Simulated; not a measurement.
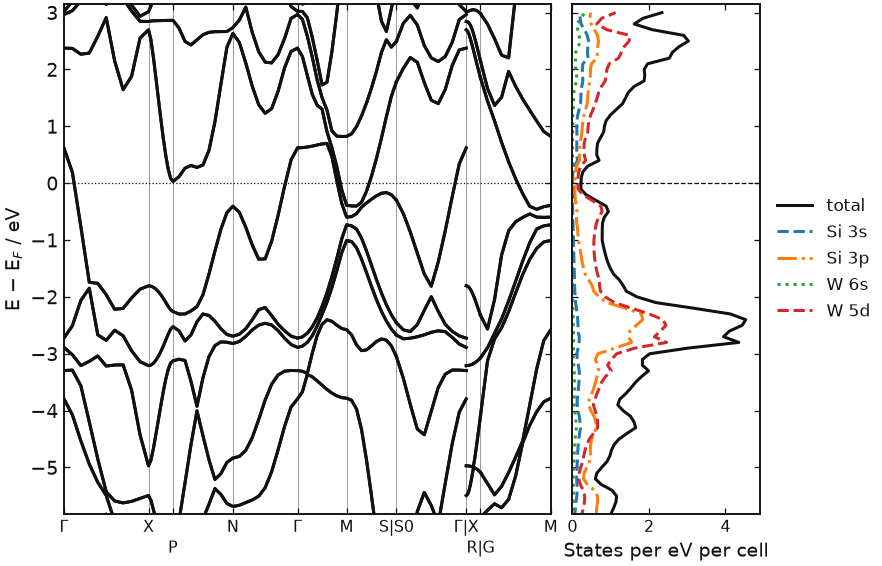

Band structure and density of states. Energies are counted from the Fermi level. The partial curves are projected on Löwdin-orthogonalised atomic shells.

System: Si₂W, space group I4/mmm (No. 139), 3 atoms in the cell.

```cif
data_structure
_symmetry_space_group_name_H-M 'I4/mmm'
_symmetry_Int_Tables_number 139
_cell_length_a 3.2290
_cell_length_b 3.2290
_cell_length_c 7.8669
_cell_angle_alpha 90.000
_cell_angle_beta 90.000
_cell_angle_gamma 90.000
_cell_volume 82.03
loop_
_atom_site_label
_atom_site_type_symbol
_atom_site_symmetry_multiplicity
_atom_site_Wyckoff_symbol
_atom_site_fract_x
_atom_site_fract_y
_atom_site_fract_z
_atom_site_occupancy
Si1 Si 4 e 0.00000 0.00000 0.33453 1
W1 W 2 a 0.00000 0.00000 0.00000 1
```

Method: DFT PBE, spin-orbit coupling, plane waves, PAW, 20×20×20 k mesh, 420 eV cutoff.

> Does this material conduct, going by its bands?

A metal: 4 spinor bands cross the Fermi level along this path (the two partners of a degenerate pair count as two).

> Where is the tallest peak in the window, and which states make it?

The tallest peak in the window is at −2.4 eV; by projected weight it is W 5d (55 %) and Si 3p (40 %).

The PBE single point with spin-orbit coupling behind this (3 atoms in its input) took 79 s on one thread of AMD EPYC 9R45 (Zen 5), with a peak memory of 1.3 GiB. Launch command: `dft run input.yaml --threads 1 --pin off --max-ram 2560MiB --backend cpu --events-out ev --progress --plain --runs-dir out`. The host was shared with other jobs. The program was a development build.
